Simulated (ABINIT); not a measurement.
# Electron bands of NaF

Villiaumite (NaF) in the cubic space group Fm3̄m, with a = 4.620 Å. These bands were taken from a PBE calculation by ABINIT (a plane-wave cutoff of 1034 eV). Dots are the computed points. Zero is the top of the valence band.

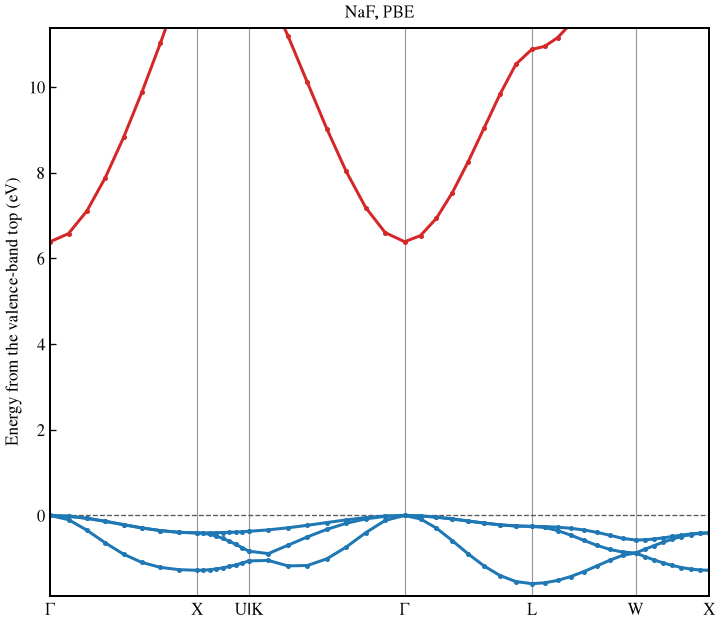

## Read from the plot

1. Where on the path does the valence band peak?
2. Where is the bottom of the conduction band?
3. Is the gap on this path direct, and how large is it?

## Answers

1. At Γ.
2. At Γ.
3. Direct, 6.39 eV.

Gaps from PBE tend to fall short of measured ones, often by a third or more.

Measured cost of this study's runs, whether or not they are used above (ABINIT, PBE, NaF, 2 atoms, cutoff 38 Ha), all on 8 MPI ranks of Arm Neoverse V2, shared host:

| run | k-mesh | wall time |
| --- | --- | --- |
| SCF | 8×8×8 | 4.3 s |
| bands | – | 3.3 s |

Each time is that of one step. Some steps read the files of earlier runs, which need not all be listed here.
